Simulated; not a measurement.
# Relaxation around Se on the In site in In₂Si₂O₇

Se on the In site in In₂Si₂O₇, a crystal with space group C2/m: charge state +1, in a supercell of 44 atoms. The atoms were relaxed with r²SCAN.

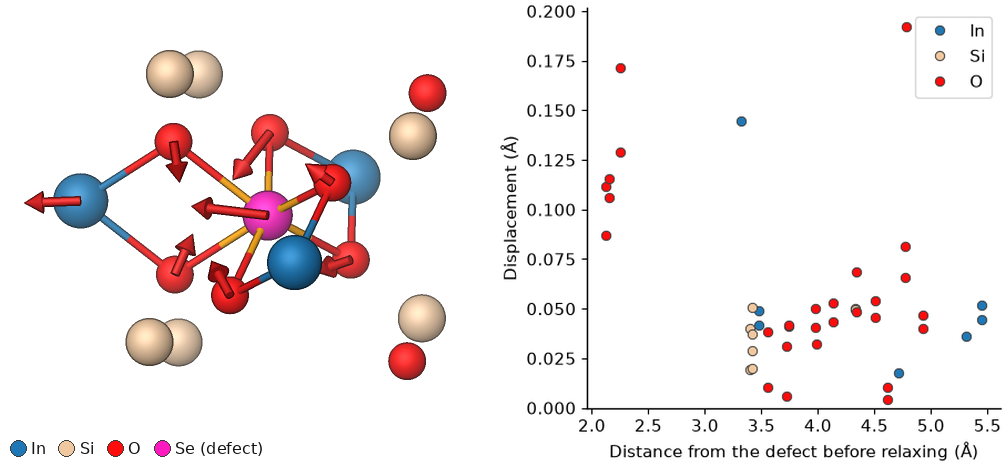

Left: the surroundings of the defect before relaxing, with arrows 7 times as long as the displacements. Right: how far each other atom moves.

The nearest neighbours of the Se atom are six O. Some of them move toward it and others away: O from 2.12–2.25 Å to 1.91–2.28 Å. Most of their motion is sideways. Se itself leaves the site's centre by 0.21 Å. The largest displacement of another atom is 0.19 Å; beyond 3.6 Å, half the shortest distance between a defect and its periodic image, no atom moves by more than 0.20 Å.

Run time: 3.2 min on 2 threads of Arm Neoverse V1, shared host (relaxation of atoms, r2SCAN, In7Si8SeO28, 44 atoms, charge +1, k-mesh 1×1×1, cutoff 500 eV).
